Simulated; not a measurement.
# Single-point calculation of Cs2PdF6

System: Cs2PdF6 (Fm-3m, 9 atoms in the cell).
Method: DFT PBE, scalar-relativistic, plane waves, PAW, no spin polarisation.

The structure derives from an entry of the Crystallography Open Database. Figures and captions count atoms from 1; the log counts them from 0 in places.

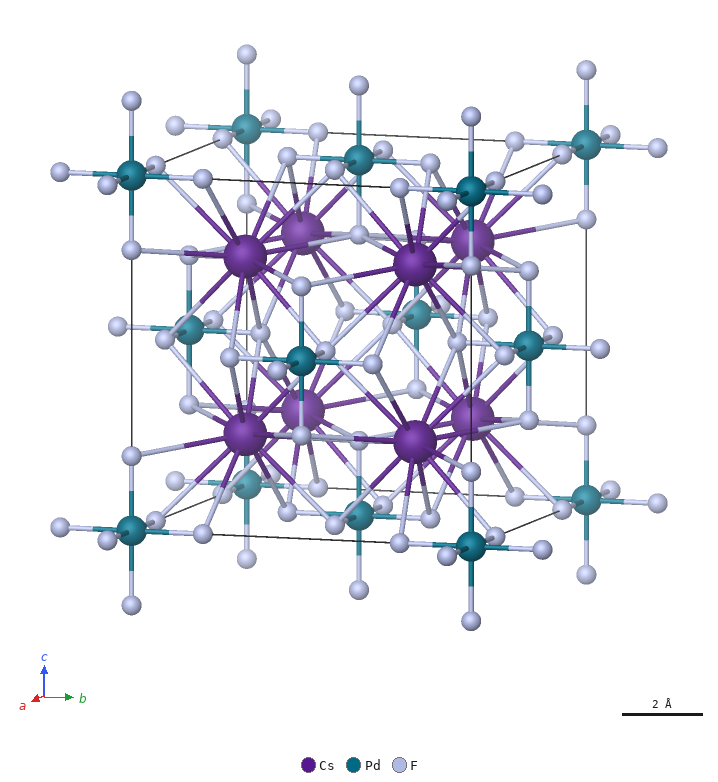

*The structure as given in the input (ball-and-stick view of the cell 4 times as large as that of the calculation, set on its symmetry axes, seen slightly off an axis; bonded neighbours outside the cell are drawn too). An atom can appear more than once, as a periodic image.*

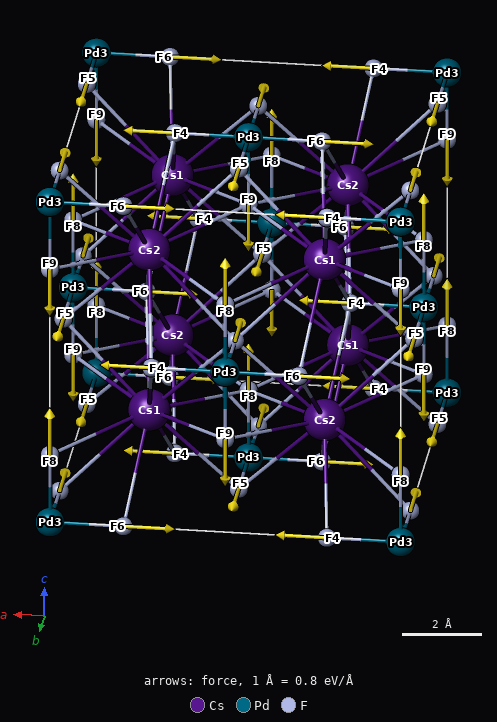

*Forces on the atoms as yellow arrows (ball-and-stick view of the cell 4 times as large as that of the calculation, set on its symmetry axes, seen at an oblique angle; atoms are numbered from 1 in the order of the input).*

The largest act on all 6 F atoms (1.08 eV/Å). The geometry is not a stationary point of this energy.

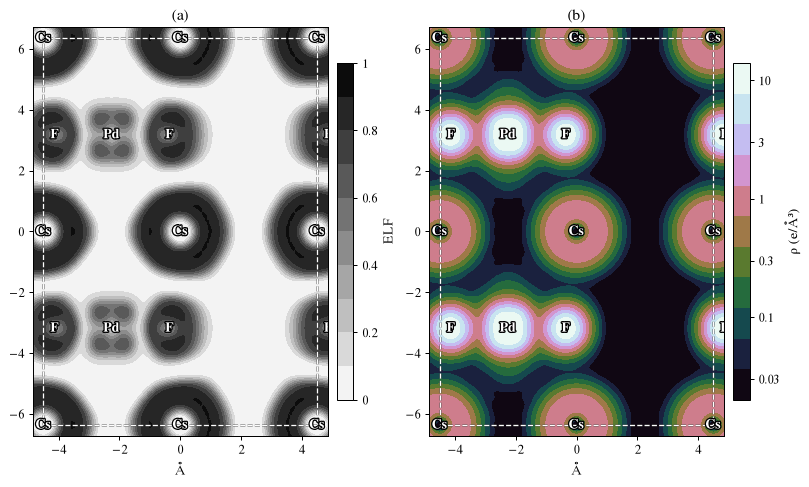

*(a) electron localisation function; (b) valence electron density on the (101) plane of the conventional cell.*

Atoms in the plane: Cs, Pd and F. Pd–F (1.89 Å): ρ at the midpoint is about 0.97 e/Å³; the ELF is about 0.20 at the midpoint. Cs–F (3.20 Å): ρ at the midpoint is about 0.09 e/Å³, with its minimum of 0.06 e/Å³ about 1.8 Å from Cs; the ELF is about 0.10 at the midpoint, as expected for ionic bonding with no shared pair. The density dies away to nearly zero in the voids. The strong features right at Cs and Pd lie inside the PAW spheres (semicore, d or f shells) and say nothing about bonding. Core electrons are frozen (PAW), so the fields are smoothed inside the atomic spheres.

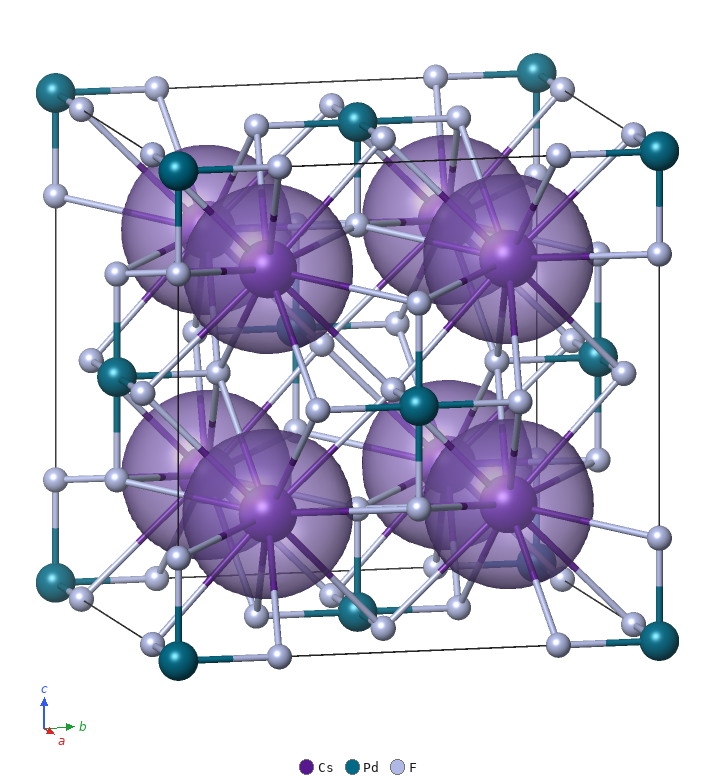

*Isosurface of the valence electron density at 0.1 e/Å³ (purple), seen slightly off an axis. Sticks mark near contacts. The outline is the cell set on symmetry axes.*

At this value the density breaks into separate islands; it holds about 95 % of the electrons treated as valence (semicore included). It is pinched off along the Cs–F (3.20 Å) contacts. On the grid the lowest density along these lines, outside the cores, is 0.93 e/Å³ (Pd–F, 1.89 Å) and 0.06 e/Å³ (Cs–F, 3.20 Å).

The input and output of the run follow.

Input file:
```yaml
crystal:
  lattice:
    - [0.0, 4.5, 4.5]
    - [4.5, 0.0, 4.5]
    - [4.5, 4.5, 0.0]
  atoms:
    - { symbol: Cs, position: [0.25, 0.25, 0.25] }
    - { symbol: Cs, position: [0.75, 0.75, 0.75] }
    - { symbol: Pd, position: [0.0, 0.0, 0.0] }
    - { symbol: F, position: [0.79, 0.21, 0.21] }
    - { symbol: F, position: [0.21, 0.79, 0.21] }
    - { symbol: F, position: [0.21, 0.79, 0.79] }
    - { symbol: F, position: [0.79, 0.21, 0.79] }
    - { symbol: F, position: [0.21, 0.21, 0.79] }
    - { symbol: F, position: [0.79, 0.79, 0.21] }
basis:
  ecutwfc: 420
  fft_grid_basis: typed
kpoints:
  mp_grid: { grid: [6, 6, 6] }
hamiltonian:
  xc: pbe
  pseudopotentials: { kind: paw }
scf:
  occupations: { method: gaussian, width: 0.05 }
output:
  forces: true
  stress: true
  eigenvalues: true
  bader: true
  write_density: true
  volumetric_format: npy
  elf: true
```

Launch command:
```bash
dft run input.yaml --threads 2 --pin off --max-ram 4096MiB --backend cpu --events-out ev --progress --plain --runs-dir out
```

What the program printed:
```
Engine: dft, aarch64-unknown-linux-gnu
Pseudopotentials: kind: paw
Pseudopotential: Cs, paw, valence charge 9, recommended cutoff 420 eV (normal), Cs.paw
Pseudopotential: Pd, paw, valence charge 18, recommended cutoff 420 eV (normal), Pd.paw
Pseudopotential: F, paw, valence charge 7, recommended cutoff 420 eV (normal), F.paw
Functional definition: PBE
  parameter kappa = 0.804
  parameter beta = 0.06672455060314922
  exchange = pbe_x(kappa = kappa, mu = beta*pi^2/3)
  correlation = pbe_c(beta = beta)
Crystal: 9 atoms, lattice volume = 182.250 Å³
Basis set: ecut = 420 eV, 3527 PW (Γ), exchange–correlation on 90×90×90 points (8 copies of the dense FFT grid, shifted against one another)
Bands: 48, of which v1, the nominal top of the filled ones, is band 39 counted from 1 (38 counted from 0)
Symmetry: 48 space group operations
Space group: Fm-3m (ITA 225), of the structure as read, at distance tolerance 5.7e-5 Å
k-points: 16 of 216
Non-local potential: Cs, projectors of the file, l = 0: 3, l = 1: 2, l = 2: 2, l = 3: 2
Non-local potential: Pd, projectors of the file, l = 0: 2, l = 1: 2, l = 2: 2, l = 3: 1
Non-local potential: F, projectors of the file, l = 0: 2, l = 1: 2, l = 2: 1
PAW form: soft (Blöchl's): semilocal exchange-correlation on the pseudo side does not see the compensation charge
PAW one-centre angular grid: Cs, 194 points (default); XC on 64 Gauss nodes
PAW one-centre angular grid: Pd, 590 points (default); XC on 64 Gauss nodes
PAW one-centre angular grid: F, 110 points (default); XC on 64 Gauss nodes
Initial density: superposition of atomic densities (neutral atoms: chi_scale 0, normalization atom), corrected by the library's trained network
Initial wavefunctions: pseudopotential atomic-orbital guess
Functional: x = pbe(κ = 0.804, μ = 0.2195149727645171), c = pbe(β = 0.06672455060314922)
SCF iter   1: F=—  HF=-23167.081338 eV  |F-HF|=—  |Δ(HF+E_count)|=         —  Δρ=1.01e-3  dr2=5.19e-4  ethr=1.77e-3  ⟨swp⟩=7.1  Hψ=3328  notcnv=0  defer=4
preconditioner: auto → Resta (q_TF=auto, 2.368 Å⁻¹)  ε∞=3.5  [insulator: Δε(μ)=2.579 eV  Ē_g=14.581 eV  σ=0.050 eV  W_gap=1.00  n_scr=50 (ndim 8)  ℏωp=23.0 eV  f_vac=0.185  D(μ)=0.00/eV (n_scr^D=0)  ε∞_Penn≈3.5]
SCF iter   2: F=—  HF=-23167.083759 eV  |F-HF|=—  |Δ(HF+E_count)|=   2.42e-3  Δρ=7.39e-4  dr2=5.78e-4  ethr=6.66e-7  ⟨swp⟩=3.0  Hψ=1784  notcnv=0  defer=21
SCF iter   3: F=—  HF=-23167.083793 eV  |F-HF|=—  |Δ(HF+E_count)|=   3.41e-5  Δρ=3.94e-4  dr2=4.29e-5  ethr=6.66e-7  ⟨swp⟩=2.0  Hψ=1029  notcnv=0  defer=21
SCF iter   4: F=—  HF=-23167.084100 eV  |F-HF|=—  |Δ(HF+E_count)|=   3.07e-4  Δρ=1.59e-4  dr2=3.41e-5  ethr=5.50e-8  ⟨swp⟩=2.0  Hψ=1361  notcnv=0  defer=21
SCF iter   5: F=—  HF=-23167.084096 eV  |F-HF|=—  |Δ(HF+E_count)|=   4.39e-6  Δρ=5.78e-5  dr2=5.60e-6  ethr=4.38e-8  ⟨swp⟩=2.4  Hψ=1112  notcnv=0  defer=21
SCF iter   6: F=—  HF=-23167.084095 eV  |F-HF|=—  |Δ(HF+E_count)|=   9.71e-7  Δρ=1.72e-5  dr2=4.57e-7  ethr=7.18e-9  ⟨swp⟩=2.0  Hψ=959  notcnv=0  defer=21
SCF iter   7: F=-23167.084095 eV  HF=-23167.084095 eV  |F-HF|=1.83e-8  |Δ(HF+E_count)|=   6.77e-8  Δρ=3.49e-6  dr2=2.21e-8  ethr=1.28e-10  ⟨swp⟩=8.9  Hψ=3427  notcnv=0
SCF 1 converged in 7 iterations: F = -23167.084095 eV  dr2 = 2.21e-8
  greatest PAW one-centre occupation: 0.999 electrons in one spin orbital (limit 2), on the Pd atom at site 2 (counted from 0), in its partial waves of l = 0
SCF converged after 7 iterations
Free energy (F): -23167.084095 eV
Harris-Foulkes:  -23167.084095 eV  (|F-HF|=1.83e-8)
Internal energy: -23167.084095 eV  (E = F + TS)
E sigma→0 (E₀):  -23167.084095 eV
Fermi energy:    3.895511 eV
--- Per-component energies (eV) ---
  E_band       = -773.695334
  E_kinetic    = 2031.109251
  E_local      = -9695.460471  (includes V_loc(G=0)·N_el)
  E_nonlocal   = 716.683324
  E_hartree    = 4005.639567
  E_xc         = -996.340910
  E_vxc        = -1078.434164  (∫ρ·V_xc dr)
  E_paw        = -15081.702534  (= ΣΔE_a)
  E_vpaw       = -758.889489  (= ΣTr[D̂ρ^β])
  E_aug_tail   = 0.012461  (compensation charges beyond the density's cutoff)
  E_ewald      = -4147.024784
  E_smearing   = -0.000000  (= −TS)
  E_closure    = -0.000000  (closes the sum)
  Σ components = -23167.084095   (vs F -23167.084095, Δ=0.00e0)
--- Forces (eV/Å), atoms counted from 1 ---
  atom   1  Cs     0.00000000    -0.00000000     0.00000000
  atom   2  Cs     0.00000000    -0.00000000    -0.00000000
  atom   3  Pd     0.00000000    -0.00000000     0.00000000
  atom   4  F      1.08498380     0.00000000     0.00000000
  atom   5  F     -0.00000000     1.08498380    -0.00000000
  atom   6  F     -1.08498380    -0.00000000     0.00000000
  atom   7  F      0.00000000    -1.08498380     0.00000000
  atom   8  F     -0.00000000    -0.00000000     1.08498380
  atom   9  F      0.00000000     0.00000000    -1.08498380
  max |Σ_I F_I| component: 2.22e-16 eV/Å
--- Stress (GPa, compression-positive) ---
        4.807460      -0.000000       0.000000
        0.000000       4.807460      -0.000000
       -0.000000       0.000000       4.807460
  P = ⅓ Tr σ = 4.8075 GPa (48.075 kbar)
--- Band table (eV; the first three rows and the last of 16) ---
  k-point 0: bands = ["-82.6939", "-48.3681", "-48.3681", "-48.3681", "-19.0142", "-18.6046", "-18.6046", "-18.4189", "-18.4189", "-18.4189", "-15.5575", "-15.5398", "-3.2999", "-3.2999", "-3.2999", "-3.0726", "-3.0726", "-2.5737", "-2.5737", "-2.5737", "-1.9207", "-1.2989", "-1.2989", "-1.2989", "-0.4591", "-0.4591", "-0.4591", "0.5716", "0.5716", "0.5716", "0.7901", "0.7901", "0.7901", "1.1294", "1.1294", "1.1294", "2.6053", "2.6053", "2.6053", "5.4467", "5.4467", "8.8773", "10.2482", "10.2482", "10.9517", "10.9517", "10.9517", "13.1491"]
  k-point 1: bands = ["-82.6939", "-48.3681", "-48.3681", "-48.3681", "-19.0057", "-18.6061", "-18.6061", "-18.4258", "-18.4176", "-18.4176", "-15.5598", "-15.5454", "-3.2466", "-3.2466", "-3.1691", "-3.0905", "-3.0905", "-2.5627", "-2.5627", "-2.5296", "-1.8886", "-1.4165", "-1.3485", "-1.3485", "-0.5252", "-0.4625", "-0.4625", "0.5666", "0.5666", "0.5826", "0.6914", "0.7784", "0.7784", "1.1167", "1.1217", "1.1217", "2.5646", "2.5925", "2.5925", "5.4280", "5.4280", "9.1721", "10.4424", "10.4424", "10.9789", "11.1385", "11.1385", "13.0383"]
  k-point 2: bands = ["-82.6939", "-48.3681", "-48.3681", "-48.3681", "-18.9879", "-18.6091", "-18.6091", "-18.4402", "-18.4149", "-18.4149", "-15.5644", "-15.5567", "-3.1921", "-3.1921", "-3.0288", "-3.0288", "-2.8143", "-2.5902", "-2.5902", "-2.4312", "-1.8387", "-1.7268", "-1.4391", "-1.4391", "-0.6825", "-0.4738", "-0.4738", "0.5163", "0.5403", "0.5403", "0.6064", "0.7851", "0.7851", "1.0905", "1.0971", "1.0971", "2.4846", "2.5677", "2.5677", "5.3923", "5.3923", "9.8989", "10.9726", "10.9726", "11.0002", "11.5989", "11.5989", "12.7520"]
  k-point 15: bands = ["-82.6939", "-48.3681", "-48.3681", "-48.3681", "-18.9668", "-18.6192", "-18.6063", "-18.4327", "-18.4259", "-18.4220", "-15.5699", "-15.5695", "-3.2530", "-3.1166", "-2.7407", "-2.6849", "-2.6830", "-2.6388", "-2.5330", "-2.2406", "-2.0247", "-1.7922", "-1.7396", "-1.6303", "-0.6299", "-0.6198", "-0.5839", "0.4371", "0.5160", "0.5381", "0.6012", "0.7159", "0.7461", "1.0364", "1.0646", "1.1077", "2.4146", "2.5013", "2.5429", "5.2345", "5.4222", "10.8350", "10.8726", "11.1737", "11.2459", "11.6123", "12.4784", "12.8404"]
--- Bader charges: 9 sites ---
  site symbol  charge [e]  shift [e]
     0     Cs      0.9287     0.0000
     1     Cs      0.9287     0.0000
     2     Pd      1.8014     0.0195
     3      F     -0.6098     0.0033
     4      F     -0.6098     0.0033
     5      F     -0.6098     0.0033
     6      F     -0.6098     0.0033
     7      F     -0.6098     0.0033
     8      F     -0.6098     0.0033
  estimated error of the sums over rays = 1.3e-4 e
```

Key numbers:

| quantity | value |
| --- | --- |
| outcome | converged |
| space group (tolerance 0.01 Å) | Fm-3m (225) |
| electrons treated | 78 |
| free energy | −23167.0841 eV |
| Fermi energy | 3.896 eV |
| gap on the k-point mesh | 2.58 eV |
| pressure | 4.81 GPa |
| largest force (length of the vector) | 1.085 eV/Å |
| hardware | 2 threads of Arm Neoverse N1, 98 GiB of memory available, shared host |
| wall time | 52 s (CPU time 1.7 min) |
| peak memory | 0.52 GiB |
